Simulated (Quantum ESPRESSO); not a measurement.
**Relaxation of cell and atoms of CrB (part 1 of 3)**

CrB (Cmcm, 4 atoms in the cell), computed with Kohn-Sham DFT of a periodic cell, PBEsol, PseudoDojo 0.4 SR PBEsol stringent, spin-polarised (Quantum ESPRESSO 7.5).

The structure derives from an entry of the Crystallography Open Database.

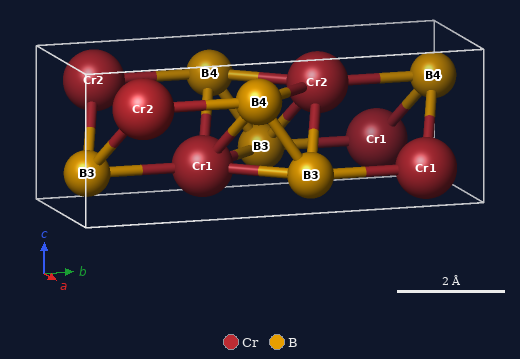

**Figure 1.** The structure (ball-and-stick view of the cell 2 times as large as that of the calculation, set on its symmetry axes, seen slightly off an axis; atoms are numbered from 1 in the order of the input). An atom can appear more than once, as a periodic image. Near neighbours in the periodic cell (some may lie outside the picture): Cr has 7 B at 2.18 to 2.28 Å; B has 2 B at 1.79 Å and 7 Cr at 2.18 to 2.28 Å.

**Input file**
```
&CONTROL
  calculation = 'vc-relax'
  prefix = 'pwscf'
  outdir = './tmp'
  pseudo_dir = './pseudo'
  tprnfor = .true.
  tstress = .true.
  disk_io = 'low'
  nstep = 40
  forc_conv_thr = 0.0004
  etot_conv_thr = 1d-05
/
&SYSTEM
  ibrav = 0
  nat = 4
  ntyp = 2
  ecutwfc = 120
  nbnd = 28
  occupations = 'smearing'
  smearing = 'fd'
  degauss = 0.00367493
  nspin = 2
  starting_magnetization(1) = 0.2143
  starting_magnetization(2) = 0
/
&ELECTRONS
  conv_thr = 8d-10
  electron_maxstep = 120
  mixing_beta = 0.3
/
&IONS
  ion_dynamics = 'bfgs'
/
&CELL
  cell_dynamics = 'bfgs'
  press = 0
  press_conv_thr = 0.3
/
ATOMIC_SPECIES
Cr    51.9961 Cr.upf
B     10.8100 B.upf
CELL_PARAMETERS angstrom
   1.4845000000   -3.9290000000    0.0000000000
   1.4845000000    3.9290000000    0.0000000000
   0.0000000000    0.0000000000    2.9320000000
ATOMIC_POSITIONS crystal
Cr     0.1445000000    0.8555000000    0.2500000000
Cr     0.8555000000    0.1445000000    0.7500000000
B      0.4350000000    0.5650000000    0.2500000000
B      0.5650000000    0.4350000000    0.7500000000
K_POINTS automatic
6 6 5 0 0 0
```

Run as:
```bash
OMP_NUM_THREADS=1 mpirun -n 2 pw.x -nk 2 -in pw.in > pw.out
```

**What the program printed**
```
This program is part of the open-source Quantum ESPRESSO suite
     for quantum simulation of materials; please cite
         "P. Giannozzi et al., J. Phys.:Condens. Matter 21 395502 (2009);
         "P. Giannozzi et al., J. Phys.:Condens. Matter 29 465901 (2017);
         "P. Giannozzi et al., J. Chem. Phys. 152 154105 (2020);
          URL
     in publications or presentations arising from this work. More details at

     Message from routine setup:
     using ibrav=0 with symmetry is DISCOURAGED, use correct ibrav instead

     K-points division:     npool     =       2
     Subspace diagonalization in iterative solution of the eigenvalue problem:
     a serial algorithm will be used

     G-vector sticks info
     --------------------
     sticks:   dense  smooth     PW     G-vecs:    dense   smooth      PW
     Sum        1593    1593    487                41095    41095    7003

     Using Slab Decomposition

     bravais-lattice index     =            0
     lattice parameter (alat)  =       7.9370  a.u.
     unit-cell volume          =     230.8090 (a.u.)^3
     number of atoms/cell      =            4
     number of atomic types    =            2
     number of electrons       =        34.00
     number of Kohn-Sham states=           28
     kinetic-energy cutoff     =     120.0000  Ry
     charge density cutoff     =     480.0000  Ry
     scf convergence threshold =      8.0E-10
     mixing beta               =       0.3000
     number of iterations used =            8  plain     mixing
     energy convergence thresh.=      1.0E-05
     force convergence thresh. =      4.0E-04
     press convergence thresh. =      3.0E-01
     Exchange-correlation= PBESOL
                           (   1   4  10   8   0   0   0)
     nstep                     =           40

     celldm(1)=   7.937025  celldm(2)=   0.000000  celldm(3)=   0.000000
     celldm(4)=   0.000000  celldm(5)=   0.000000  celldm(6)=   0.000000

     crystal axes: (cart. coord. in units of alat)
               a(1) = (   0.353445  -0.935455   0.000000 )
               a(2) = (   0.353445   0.935455   0.000000 )
               a(3) = (   0.000000   0.000000   0.698080 )

     reciprocal axes: (cart. coord. in units 2 pi/alat)
               b(1) = (  1.414649 -0.534499  0.000000 )
               b(2) = (  1.414649  0.534499 -0.000000 )
               b(3) = ( -0.000000  0.000000  1.432501 )

     PseudoPot. # 1 for Cr read from file:
     Cr.upf
     Pseudo is Norm-conserving + core correction, Zval = 14.0
     Generated using ONCVPSP code by D. R. Hamann
     Using radial grid of 1638 points,  6 beta functions with:
                l(1) =   0
                l(2) =   0
                l(3) =   1
                l(4) =   1
                l(5) =   2
                l(6) =   2

     PseudoPot. # 2 for B  read from file:
     B.upf
     Pseudo is Norm-conserving + core correction, Zval =  3.0
     Generated using ONCVPSP code by D. R. Hamann
     Using radial grid of 1534 points,  4 beta functions with:
                l(1) =   0
                l(2) =   0
                l(3) =   1
                l(4) =   1

     atomic species   valence    mass     pseudopotential
     Cr               14.00    51.99610     Cr( 1.00)
     B                 3.00    10.81000     B ( 1.00)

     Starting magnetic structure
     atomic species   magnetization
     Cr              0.214
     B               0.000

      8 Sym. Ops., with inversion, found ( 4 have fractional translation)

   Cartesian axes

     site n.     atom                  positions (alat units)
         1        Cr     tau(   1) = (   0.3534446   0.6651088   0.1745199  )
         2        Cr     tau(   2) = (   0.3534446  -0.6651088   0.5235598  )
         3        B      tau(   3) = (   0.3534446   0.1216092   0.1745199  )
         4        B      tau(   4) = (   0.3534446  -0.1216092   0.5235598  )

     number of k points=    39  Fermi-Dirac smearing, width (Ry)=  0.0037
                       cart. coord. in units 2pi/alat
        k(    1) = (   0.0000000   0.0000000   0.0000000), wk =   0.0055556
        k(    2) = (   0.0000000   0.0000000   0.2865002), wk =   0.0111111
        k(    3) = (   0.0000000   0.0000000   0.5730004), wk =   0.0111111
        k(    4) = (   0.2357748   0.0890832   0.0000000), wk =   0.0222222
        k(    5) = (   0.2357748   0.0890832   0.2865002), wk =   0.0444444
        k(    6) = (   0.2357748   0.0890832   0.5730004), wk =   0.0444444
        k(    7) = (   0.4715497   0.1781663   0.0000000), wk =   0.0222222
        k(    8) = (   0.4715497   0.1781663   0.2865002), wk =   0.0444444
        k(    9) = (   0.4715497   0.1781663   0.5730004), wk =   0.0444444
        k(   10) = (  -0.7073245  -0.2672495   0.0000000), wk =   0.0111111
        k(   11) = (  -0.7073245  -0.2672495   0.2865002), wk =   0.0222222
        k(   12) = (  -0.7073245  -0.2672495   0.5730004), wk =   0.0222222
        k(   13) = (   0.4715497  -0.0000000   0.0000000), wk =   0.0111111
        k(   14) = (   0.4715497  -0.0000000   0.2865002), wk =   0.0222222
        k(   15) = (   0.4715497  -0.0000000   0.5730004), wk =   0.0222222
        k(   16) = (   0.7073245   0.0890832   0.0000000), wk =   0.0222222
        k(   17) = (   0.7073245   0.0890832   0.2865002), wk =   0.0444444
        k(   18) = (   0.7073245   0.0890832   0.5730004), wk =   0.0444444
        k(   19) = (  -0.4715497  -0.3563327   0.0000000), wk =   0.0222222
        k(   20) = (  -0.4715497  -0.3563327   0.2865002), wk =   0.0444444
        k(   21) = (  -0.4715497  -0.3563327   0.5730004), wk =   0.0444444
        k(   22) = (  -0.2357748  -0.2672495   0.0000000), wk =   0.0222222
        k(   23) = (  -0.2357748  -0.2672495   0.2865002), wk =   0.0444444
        k(   24) = (  -0.2357748  -0.2672495   0.5730004), wk =   0.0444444
        k(   25) = (   0.0000000  -0.1781663   0.0000000), wk =   0.0111111
        k(   26) = (   0.0000000  -0.1781663   0.2865002), wk =   0.0222222
        k(   27) = (   0.0000000  -0.1781663   0.5730004), wk =   0.0222222
        k(   28) = (   0.9430994  -0.0000000   0.0000000), wk =   0.0111111
        k(   29) = (   0.9430994  -0.0000000   0.2865002), wk =   0.0222222
        k(   30) = (   0.9430994  -0.0000000   0.5730004), wk =   0.0222222
        k(   31) = (  -0.2357748  -0.4454158   0.0000000), wk =   0.0222222
        k(   32) = (  -0.2357748  -0.4454158   0.2865002), wk =   0.0444444
        k(   33) = (  -0.2357748  -0.4454158   0.5730004), wk =   0.0444444
        k(   34) = (  -0.0000000  -0.3563327   0.0000000), wk =   0.0111111
        k(   35) = (  -0.0000000  -0.3563327   0.2865002), wk =   0.0222222
        k(   36) = (  -0.0000000  -0.3563327   0.5730004), wk =   0.0222222
        k(   37) = (  -1.4146490   0.0000000   0.0000000), wk =   0.0055556
        k(   38) = (  -1.4146490   0.0000000   0.2865002), wk =   0.0111111
        k(   39) = (  -1.4146490   0.0000000   0.5730004), wk =   0.0111111

     Dense  grid:    41095 G-vectors     FFT dimensions: (  60,  60,  40)

     Generating pointlists ...
     new r_m :   0.2139 (alat units)  1.6977 (a.u.) for type    1
     new r_m :   0.1755 (alat units)  1.3928 (a.u.) for type    2

     Initial potential from superposition of free atoms

     starting charge      33.9969, renormalised to      34.0000
     Starting wfcs are   28 randomized atomic wfcs

     Self-consistent Calculation

     iteration #  1     ecut=   120.00 Ry     beta= 0.30
     Davidson diagonalization with overlap
     ethr =  1.00E-02,  avg # of iterations =  4.7

     total energy              =    -375.22766832 Ry
     estimated scf accuracy    <       3.01957003 Ry

     total magnetization       =     1.96 Bohr mag/cell
     absolute magnetization    =     2.20 Bohr mag/cell

     iteration #  2     ecut=   120.00 Ry     beta= 0.30
     Davidson diagonalization with overlap
     ethr =  8.88E-03,  avg # of iterations =  2.0

     total energy              =    -375.86311834 Ry
     estimated scf accuracy    <       0.35409478 Ry

     total magnetization       =     2.62 Bohr mag/cell
     absolute magnetization    =     3.10 Bohr mag/cell

     iteration #  3     ecut=   120.00 Ry     beta= 0.30
     Davidson diagonalization with overlap
     ethr =  1.04E-03,  avg # of iterations =  1.7

     total energy              =    -375.94873302 Ry
     estimated scf accuracy    <       0.05620228 Ry

     total magnetization       =     2.18 Bohr mag/cell
     absolute magnetization    =     2.57 Bohr mag/cell

     iteration #  4     ecut=   120.00 Ry     beta= 0.30
     Davidson diagonalization with overlap
     ethr =  1.65E-04,  avg # of iterations =  2.6

     total energy              =    -375.96737069 Ry
     estimated scf accuracy    <       0.01732317 Ry

     total magnetization       =     1.46 Bohr mag/cell
     absolute magnetization    =     1.79 Bohr mag/cell

     iteration #  5     ecut=   120.00 Ry     beta= 0.30
     Davidson diagonalization with overlap
     ethr =  5.10E-05,  avg # of iterations =  2.3

     total energy              =    -375.97281121 Ry
     estimated scf accuracy    <       0.00418602 Ry

     total magnetization       =     1.20 Bohr mag/cell
     absolute magnetization    =     1.46 Bohr mag/cell

     iteration #  6     ecut=   120.00 Ry     beta= 0.30
     Davidson diagonalization with overlap
     ethr =  1.23E-05,  avg # of iterations =  3.1

     total energy              =    -375.97520183 Ry
     estimated scf accuracy    <       0.00214391 Ry

     total magnetization       =     0.91 Bohr mag/cell
     absolute magnetization    =     1.09 Bohr mag/cell

     iteration #  7     ecut=   120.00 Ry     beta= 0.30
     Davidson diagonalization with overlap
     ethr =  6.31E-06,  avg # of iterations =  2.0

     total energy              =    -375.97735833 Ry
     estimated scf accuracy    <       0.00079830 Ry

     total magnetization       =     0.56 Bohr mag/cell
     absolute magnetization    =     0.67 Bohr mag/cell

     iteration #  8     ecut=   120.00 Ry     beta= 0.30
     Davidson diagonalization with overlap
     ethr =  2.35E-06,  avg # of iterations =  1.2

     total energy              =    -375.97721010 Ry
     estimated scf accuracy    <       0.00059943 Ry

     total magnetization       =     0.51 Bohr mag/cell
     absolute magnetization    =     0.61 Bohr mag/cell

     iteration #  9     ecut=   120.00 Ry     beta= 0.30
     Davidson diagonalization with overlap
     ethr =  1.76E-06,  avg # of iterations =  2.3

     total energy              =    -375.97859095 Ry
     estimated scf accuracy    <       0.00012732 Ry

     total magnetization       =     0.23 Bohr mag/cell
     absolute magnetization    =     0.27 Bohr mag/cell

     iteration # 10     ecut=   120.00 Ry     beta= 0.30
     Davidson diagonalization with overlap
     ethr =  3.74E-07,  avg # of iterations =  1.9

     total energy              =    -375.97854875 Ry
     estimated scf accuracy    <       0.00004327 Ry

     total magnetization       =     0.16 Bohr mag/cell
     absolute magnetization    =     0.19 Bohr mag/cell

[... 74 further cycles ...]
     iteration #  4     ecut=   120.00 Ry     beta= 0.30
     Davidson diagonalization with overlap
     ethr =  3.61E-05,  avg # of iterations =  3.1

     total energy              =    -375.98429535 Ry
     estimated scf accuracy    <       0.00227687 Ry

     total magnetization       =     0.00 Bohr mag/cell
     absolute magnetization    =     0.00 Bohr mag/cell

     iteration #  5     ecut=   120.00 Ry     beta= 0.30
     Davidson diagonalization with overlap
     ethr =  6.70E-06,  avg # of iterations =  2.9

     total energy              =    -375.98454346 Ry
     estimated scf accuracy    <       0.00070708 Ry

     total magnetization       =     0.00 Bohr mag/cell
     absolute magnetization    =     0.00 Bohr mag/cell

     iteration #  6     ecut=   120.00 Ry     beta= 0.30
     Davidson diagonalization with overlap
     ethr =  2.08E-06,  avg # of iterations =  2.1

     total energy              =    -375.98463598 Ry
     estimated scf accuracy    <       0.00001060 Ry

     total magnetization       =     0.00 Bohr mag/cell
     absolute magnetization    =     0.00 Bohr mag/cell

     iteration #  7     ecut=   120.00 Ry     beta= 0.30
     Davidson diagonalization with overlap
     ethr =  3.12E-08,  avg # of iterations =  2.6

     total energy              =    -375.98463768 Ry
     estimated scf accuracy    <       0.00000109 Ry

     total magnetization       =     0.00 Bohr mag/cell
     absolute magnetization    =     0.00 Bohr mag/cell

     iteration #  8     ecut=   120.00 Ry     beta= 0.30
     Davidson diagonalization with overlap
     ethr =  3.20E-09,  avg # of iterations =  2.2

     total energy              =    -375.98463767 Ry
     estimated scf accuracy    <       0.00000083 Ry

     total magnetization       =     0.00 Bohr mag/cell
     absolute magnetization    =     0.00 Bohr mag/cell

     iteration #  9     ecut=   120.00 Ry     beta= 0.30
     Davidson diagonalization with overlap
     ethr =  2.44E-09,  avg # of iterations =  1.8

     total energy              =    -375.98463779 Ry
     estimated scf accuracy    <       0.00000002 Ry

     total magnetization       =     0.00 Bohr mag/cell
     absolute magnetization    =     0.00 Bohr mag/cell

     iteration # 10     ecut=   120.00 Ry     beta= 0.30
     Davidson diagonalization with overlap
     ethr =  5.05E-11,  avg # of iterations =  2.2

     total energy              =    -375.98463779 Ry
     estimated scf accuracy    <          6.0E-09 Ry

     total magnetization       =     0.00 Bohr mag/cell
     absolute magnetization    =     0.00 Bohr mag/cell

     iteration # 11     ecut=   120.00 Ry     beta= 0.30
     Davidson diagonalization with overlap
     ethr =  1.76E-11,  avg # of iterations =  2.0

     total energy              =    -375.98463779 Ry
     estimated scf accuracy    <          5.1E-10 Ry

     total magnetization       =     0.00 Bohr mag/cell
     absolute magnetization    =     0.00 Bohr mag/cell

     iteration # 12     ecut=   120.00 Ry     beta= 0.30
     Davidson diagonalization with overlap
     ethr =  1.49E-12,  avg # of iterations =  2.0

     total energy              =    -375.98463779 Ry
     estimated scf accuracy    <          7.5E-11 Ry

     total magnetization       =     0.00 Bohr mag/cell
     absolute magnetization    =     0.00 Bohr mag/cell

     iteration # 13     ecut=   120.00 Ry     beta= 0.30
     Davidson diagonalization with overlap
     ethr =  2.21E-13,  avg # of iterations =  2.0

     Magnetic moment per site  (integrated on atomic sphere of radius R)
     atom   1 (R=0.209)  charge= 11.3845  magn=  0.0000
     atom   2 (R=0.209)  charge= 11.3845  magn=  0.0000
     atom   3 (R=0.172)  charge=  1.4034  magn= -0.0000
     atom   4 (R=0.172)  charge=  1.4034  magn= -0.0000

     End of self-consistent calculation

 ------ SPIN UP ------------
```

The PBEsol cell relaxation behind this (4 atoms in its input) took 17 min (wall time) on 2 MPI ranks of Intel Xeon at 2.7 GHz. The host was shared with other jobs, which can slow a run.
